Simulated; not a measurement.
**Molecular dynamics of Nb₂B₂**

System: Nb₂B₂.
Method: RKS revPBE/def2-SVP.

The geometry comes from this level: r2SCAN-D4/def2-TZVP. Figures and captions count atoms from 1; the log counts them from 0 in places.

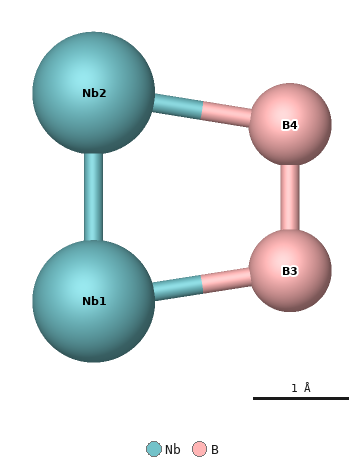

*The starting structure (ball-and-stick view, seen at a tilt; atoms are numbered from 1 in the order of the input). Sticks mark near contacts.*

Bond lengths as drawn: B–B 1.54 Å, B–Nb 2.10 Å and Nb–Nb 2.19 Å.

**Summary**

| quantity | value |
| --- | --- |
| outcome | finished |
| mean temperature over the second half | 218 K |
| trajectory | 15 steps, 30 fs |
| ensemble | nve |
| temperature in the input | 300 K |
| time step | 2 fs |
| potential energy (last step) | −4448.2099 eV |
| SCF solution under orbital rotations (last step) | stable |
| largest force (length of the vector) (last step) | 0.591 eV/Å |
| dipole moment (last step) | 3.58 D |
| hardware | 4 threads of Arm Neoverse V1, 23 GiB of memory available, shared host |
| wall time | 19 s (CPU time 69 s) |
| peak memory | 0.3 GiB |

So short a trajectory is not equilibrated.

**Input**
```yaml
crystal:
  periodic: [false, false, false]
  atoms:
    - {symbol: Nb, position_ang: [0.370545, 0.033700, -1.460852]}
    - {symbol: Nb, position_ang: [-0.044353, -1.506230, 0.043676]}
    - {symbol: B, position_ang: [-0.017725, 1.275825, 0.181449]}
    - {symbol: B, position_ang: [-0.308457, 0.196705, 1.235737]}
basis:
  gaussian: {orbitals: def2-SVP}
hamiltonian: {xc: {name: revPBE}}
md: {timestep: 2 fs, n_steps: 15, ensemble: nve, temperature: 300, initial_velocities: maxwell_boltzmann, seed: 130}
scf: {omitted_lower_state_checks: [starts]}
```

Command:
```bash
dft run in.yaml --threads 4 --pin off --events-out ev --progress --plain --max-ram 3916MiB
```

**Output**
```
Functional definition: revPBE
  name "revPBE"
  cite "Zhang & Yang, Phys. Rev. Lett. 80, 890 (1998) doi:10.1103/PhysRevLett.80.890"
  cite "Perdew, Burke & Ernzerhof, Phys. Rev. Lett. 77, 3865 (1996) doi:10.1103/PhysRevLett.77.3865"
  parameter kappa = 1.245
  parameter beta = 0.06672455060314922
  exchange = pbe_x(kappa = kappa, mu = beta*pi^2/3)
  correlation = pbe_c(beta = beta)
these checks for a lower state are left out or cut short: starts
862 factors; their error is unknown
mean field evaluation 1: about -4433.5527 eV, gradient 6.8e1 eV
mean field evaluation 2: about -4293.7255 eV, gradient 1.9e2 eV
mean field evaluation 4: about -4423.0345 eV, gradient 7.9e1 eV
mean field evaluation 8: about -4448.1890 eV, gradient 5.2e0 eV
mean field evaluation 16: about -4448.2217 eV, gradient 1.8e-2 eV
mean field -4448.22171687 eV, -163.4691329819 hartree, gradient 8.1e-6 eV, S^2 0.000000; 0 other end points of the search recorded, 0 dependent functions left out
the calculation of the forces begins
reference -4448.22176202 eV, -163.4691346411 hartree; 18, 18 occupied and 72, 72 virtual orbitals, 862 factors
md step     0: t =     0.00 fs  T =   300.0 K  F+E_penalty+E_count = -4448.22171687 eV  E_kin = 0.077556 eV  conserved = -4448.14416087 eV  (36 SCF iters)
these checks for a lower state are left out or cut short: starts, cluster_reference, orbital_swaps, neighbouring_geometries, increment
862 factors; their error is unknown
mean field evaluation 32: about -4448.2264 eV, gradient 1.8e-5 eV
mean field -4448.22636291 eV, -163.4693037210 hartree, gradient 1.8e-5 eV, S^2 0.000000; 0 other end points of the search recorded, 0 dependent functions left out
[... from here on the field's lines of each further geometry are left out, up to the last ...]
md step     1: t =     2.00 fs  T =   316.9 K  F+E_penalty+E_count = -4448.22636291 eV  E_kin = 0.081917 eV  conserved = -4448.14444630 eV  (39 SCF iters)
md step     2: t =     4.00 fs  T =   288.2 K  F+E_penalty+E_count = -4448.21860344 eV  E_kin = 0.074497 eV  conserved = -4448.14410637 eV  (39 SCF iters)
md step     3: t =     6.00 fs  T =   231.5 K  F+E_penalty+E_count = -4448.20333654 eV  E_kin = 0.059852 eV  conserved = -4448.14348444 eV  (39 SCF iters)
md step     4: t =     8.00 fs  T =   181.8 K  F+E_penalty+E_count = -4448.19001020 eV  E_kin = 0.047008 eV  conserved = -4448.14300178 eV  (37 SCF iters)
md step     5: t =    10.00 fs  T =   167.1 K  F+E_penalty+E_count = -4448.18611719 eV  E_kin = 0.043208 eV  conserved = -4448.14290944 eV  (37 SCF iters)
md step     6: t =    12.00 fs  T =   192.9 K  F+E_penalty+E_count = -4448.19311026 eV  E_kin = 0.049867 eV  conserved = -4448.14324304 eV  (38 SCF iters)
md step     7: t =    14.00 fs  T =   239.6 K  F+E_penalty+E_count = -4448.20578950 eV  E_kin = 0.061954 eV  conserved = -4448.14383551 eV  (37 SCF iters)
md step     8: t =    16.00 fs  T =   273.5 K  F+E_penalty+E_count = -4448.21504575 eV  E_kin = 0.070705 eV  conserved = -4448.14434089 eV  (38 SCF iters)
md step     9: t =    18.00 fs  T =   266.9 K  F+E_penalty+E_count = -4448.21337359 eV  E_kin = 0.069012 eV  conserved = -4448.14436185 eV  (38 SCF iters)
md step    10: t =    20.00 fs  T =   220.7 K  F+E_penalty+E_count = -4448.20083782 eV  E_kin = 0.057066 eV  conserved = -4448.14377216 eV  (38 SCF iters)
md step    11: t =    22.00 fs  T =   168.5 K  F+E_penalty+E_count = -4448.18656466 eV  E_kin = 0.043556 eV  conserved = -4448.14300887 eV  (38 SCF iters)
md step    12: t =    24.00 fs  T =   151.5 K  F+E_penalty+E_count = -4448.18196166 eV  E_kin = 0.039168 eV  conserved = -4448.14279368 eV  (37 SCF iters)
md step    13: t =    26.00 fs  T =   181.4 K  F+E_penalty+E_count = -4448.19022133 eV  E_kin = 0.046886 eV  conserved = -4448.14333506 eV  (39 SCF iters)
md step    14: t =    28.00 fs  T =   229.1 K  F+E_penalty+E_count = -4448.20331368 eV  E_kin = 0.059233 eV  conserved = -4448.14408027 eV  (39 SCF iters)
the calculation of the forces begins
reference -4448.20994263 eV, -163.4687002866 hartree; 18, 18 occupied and 72, 72 virtual orbitals, 862 factors
these checks for a lower state are left out or cut short: starts
862 factors; their error is unknown
mean field -4448.20989724 eV, -163.4686986186 hartree, gradient 3.5e-5 eV, S^2 0.000000; 0 other end points of the search recorded, 0 dependent functions left out
the calculation of the forces begins
reference -4448.20994263 eV, -163.4687002866 hartree; 18, 18 occupied and 72, 72 virtual orbitals, 862 factors
md step    15: t =    30.00 fs  T =   253.4 K  F+E_penalty+E_count = -4448.20989724 eV  E_kin = 0.065508 eV  conserved = -4448.14438883 eV  (15 SCF iters)
```

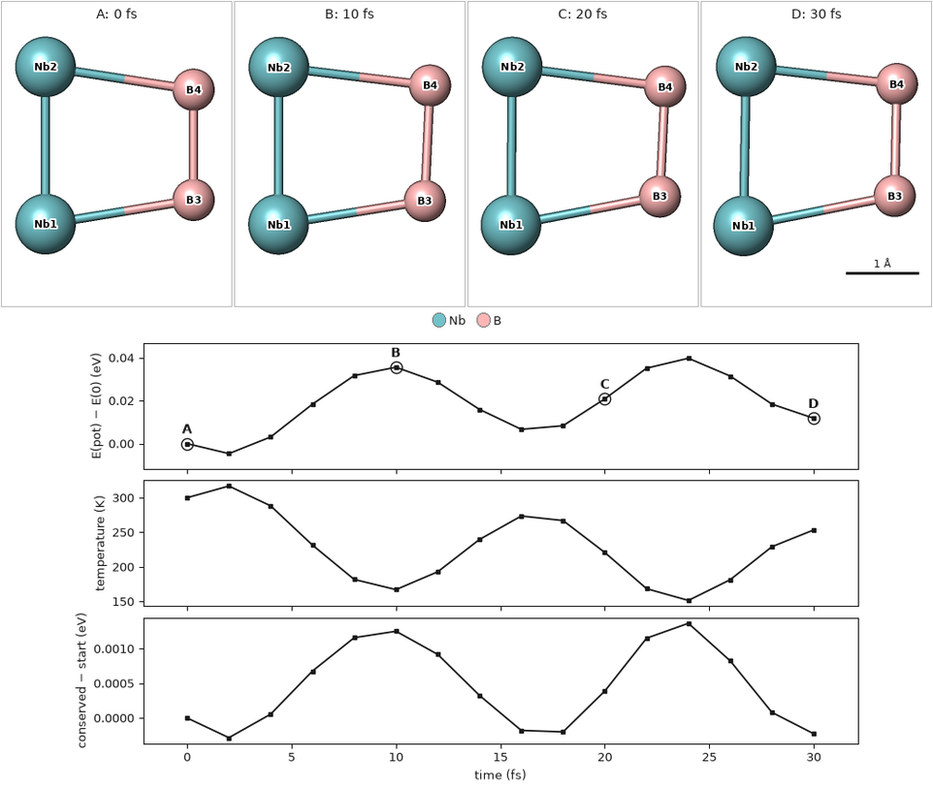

*Frames of the molecular dynamics (ball-and-stick, seen on its broad side) above the curves, on which the letters mark them.*

The trajectory kept here has 16 frames over 30 fs. The temperature starts at 300 K, ranges from 152 to 317 K and averages 218 K over the second half. The potential energy ends 0.012 eV above its first value. The conserved quantity stays within 0.0017 eV. After an unweighted best fit of the last frame on the first, the root-mean-square displacement is 0.08 Å.

```
Total energy: -4448.20994263 eV, -163.4687002866 hartree
Atom 0 at     0.368482     0.037189    -1.492101 Å, force    -0.021307     0.214232     0.549903 eV/Å
Atom 1 at    -0.038221    -1.503263     0.057124 Å, force    -0.125765     0.252978     0.101569 eV/Å
Atom 2 at     0.078864     1.232626     0.265581 Å, force    -0.052798    -0.221260    -0.412566 eV/Å
Atom 3 at    -0.440021     0.184423     1.304597 Å, force     0.199869    -0.245950    -0.238906 eV/Å
Dipole moment:     0.110316    -0.544827    -0.495420 e Å
Checks for a lower state left out: starts
```

**Trajectory as extended XYZ (Å, eV, eV/Å), 16 frames, from step=0 to step=15**
```
4
Properties=species:S:1:pos:R:3:forces:R:3 step=0 time_fs=0.0 energy=-4448.22172 temperature=300.0
Nb    0.3705    0.0337   -1.4609    0.1628   0.2972  -0.6170
Nb   -0.0444   -1.5062    0.0437   -0.0881  -0.6341   0.2928
B    -0.0177    1.2758    0.1814    0.0837   0.6175  -0.2767
B    -0.3085    0.1967    1.2357   -0.1583  -0.2806   0.6009
4
Properties=species:S:1:pos:R:3:forces:R:3 step=1 time_fs=2.0 energy=-4448.22636 temperature=316.9
Nb    0.3699    0.0336   -1.4611    0.2002   0.2081  -0.7567
Nb   -0.0435   -1.5053    0.0433   -0.1013  -0.6140   0.3270
B    -0.0065    1.2723    0.1729   -0.0639   0.3111   0.2559
B    -0.3212    0.1931    1.2494   -0.0350   0.0948   0.1738
4
Properties=species:S:1:pos:R:3:forces:R:3 step=2 time_fs=4.0 energy=-4448.21860 temperature=288.2
Nb    0.3692    0.0336   -1.4616    0.2294   0.1205  -0.8692
Nb   -0.0427   -1.5047    0.0431   -0.1137  -0.5733   0.3577
B     0.0046    1.2700    0.1653   -0.2125   0.0281   0.7505
B    -0.3340    0.1899    1.2637    0.0968   0.4246  -0.2390
4
Properties=species:S:1:pos:R:3:forces:R:3 step=3 time_fs=6.0 energy=-4448.20334 temperature=231.5
Nb    0.3687    0.0336   -1.4625    0.2474   0.0488  -0.9386
Nb   -0.0419   -1.5042    0.0430   -0.1266  -0.5088   0.3893
B     0.0148    1.2677    0.1603   -0.3356  -0.1832   1.1232
B    -0.3465    0.1882    1.2771    0.2147   0.6432  -0.5739
4
Properties=species:S:1:pos:R:3:forces:R:3 step=4 time_fs=8.0 energy=-4448.19001 temperature=181.8
Nb    0.3683    0.0337   -1.4638    0.2527   0.0045  -0.9533
Nb   -0.0412   -1.5040    0.0431   -0.1409  -0.4214   0.4236
B     0.0239    1.2648    0.1594   -0.4157  -0.3078   1.3283
B    -0.3582    0.1887    1.2884    0.3039   0.7247  -0.7986
4
Properties=species:S:1:pos:R:3:forces:R:3 step=5 time_fs=10.0 energy=-4448.18612 temperature=167.1
Nb    0.3680    0.0338   -1.4655    0.2450  -0.0065  -0.9075
Nb   -0.0405   -1.5040    0.0433   -0.1567  -0.3148   0.4597
B     0.0315    1.2608    0.1632   -0.4430  -0.3457   1.3479
B    -0.3689    0.1919    1.2970    0.3547   0.6670  -0.9002
4
Properties=species:S:1:pos:R:3:forces:R:3 step=6 time_fs=12.0 energy=-4448.19311 temperature=192.9
Nb    0.3678    0.0338   -1.4676    0.2254   0.0154  -0.8024
Nb   -0.0399   -1.5041    0.0438   -0.1733  -0.1946   0.4946
B     0.0375    1.2555    0.1718   -0.4126  -0.2989   1.1819
B    -0.3782    0.1974    1.3023    0.3605   0.4782  -0.8742
4
Properties=species:S:1:pos:R:3:forces:R:3 step=7 time_fs=14.0 energy=-4448.20579 temperature=239.6
Nb    0.3677    0.0339   -1.4700    0.1961   0.0635  -0.6463
Nb   -0.0394   -1.5043    0.0444   -0.1893  -0.0679   0.5239
B     0.0421    1.2492    0.1847   -0.3231  -0.1677   0.8445
B    -0.3863    0.2047    1.3044    0.3163   0.1721  -0.7222
4
Properties=species:S:1:pos:R:3:forces:R:3 step=8 time_fs=16.0 energy=-4448.21505 temperature=273.5
Nb    0.3677    0.0340   -1.4726    0.1598   0.1266  -0.4534
Nb   -0.0390   -1.5045    0.0453   -0.2028   0.0578   0.5425
B     0.0455    1.2423    0.2005   -0.1794   0.0411   0.3699
B    -0.3933    0.2125    1.3040    0.2224  -0.2255  -0.4590
4
Properties=species:S:1:pos:R:3:forces:R:3 step=9 time_fs=18.0 energy=-4448.21337 temperature=266.9
Nb    0.3677    0.0341   -1.4755    0.1202   0.1918  -0.2426
Nb   -0.0386   -1.5046    0.0464   -0.2119   0.1736   0.5455
B     0.0482    1.2355    0.2177    0.0008   0.2997  -0.1772
B    -0.3994    0.2196    1.3020    0.0910  -0.6651  -0.1257
4
Properties=species:S:1:pos:R:3:forces:R:3 step=10 time_fs=20.0 energy=-4448.20084 temperature=220.7
Nb    0.3678    0.0344   -1.4785    0.0812   0.2469  -0.0339
Nb   -0.0383   -1.5047    0.0477   -0.2153   0.2701   0.5284
B     0.0510    1.2298    0.2343    0.1824   0.5483  -0.6971
B    -0.4053    0.2243    1.2995   -0.0483  -1.0653   0.2025
4
Properties=species:S:1:pos:R:3:forces:R:3 step=11 time_fs=22.0 energy=-4448.18656 temperature=168.5
Nb    0.3679    0.0347   -1.4814    0.0465   0.2832   0.1545
Nb   -0.0381   -1.5047    0.0493   -0.2118   0.3380   0.4881
B     0.0543    1.2261    0.2483    0.3162   0.7030  -1.0719
B    -0.4113    0.2252    1.2978   -0.1509  -1.3241   0.4293
4
Properties=species:S:1:pos:R:3:forces:R:3 step=12 time_fs=24.0 energy=-4448.18196 temperature=151.5
Nb    0.3680    0.0351   -1.4843    0.0187   0.2962   0.3098
Nb   -0.0380   -1.5046    0.0510   -0.2011   0.3703   0.4231
B     0.0589    1.2248    0.2585    0.3577   0.6904  -1.2108
B    -0.4178    0.2213    1.2975   -0.1753  -1.3570   0.4779
4
Properties=species:S:1:pos:R:3:forces:R:3 step=13 time_fs=26.0 energy=-4448.19022 temperature=181.4
Nb    0.3682    0.0357   -1.4871   -0.0011   0.2863   0.4260
Nb   -0.0380   -1.5043    0.0529   -0.1830   0.3646   0.3345
B     0.0647    1.2261    0.2644    0.2909   0.4923  -1.0970
B    -0.4250    0.2126    1.2990   -0.1068  -1.1432   0.3365
4
Properties=species:S:1:pos:R:3:forces:R:3 step=14 time_fs=28.0 energy=-4448.20331 temperature=229.1
Nb    0.3683    0.0364   -1.4897   -0.0138   0.2571   0.5042
Nb   -0.0381   -1.5038    0.0550   -0.1577   0.3233   0.2255
B     0.0715    1.2291    0.2664    0.1386   0.1590  -0.7955
B    -0.4326    0.1998    1.3017    0.0330  -0.7394   0.0658
4
Properties=species:S:1:pos:R:3:forces:R:3 step=15 time_fs=30.0 energy=-4448.20990 temperature=253.4
Nb    0.3685    0.0372   -1.4921   -0.0213   0.2142   0.5499
Nb   -0.0382   -1.5033    0.0571   -0.1258   0.2530   0.1016
B     0.0789    1.2326    0.2656   -0.0528  -0.2213  -0.4126
B    -0.4400    0.1844    1.3046    0.1999  -0.2460  -0.2389
```
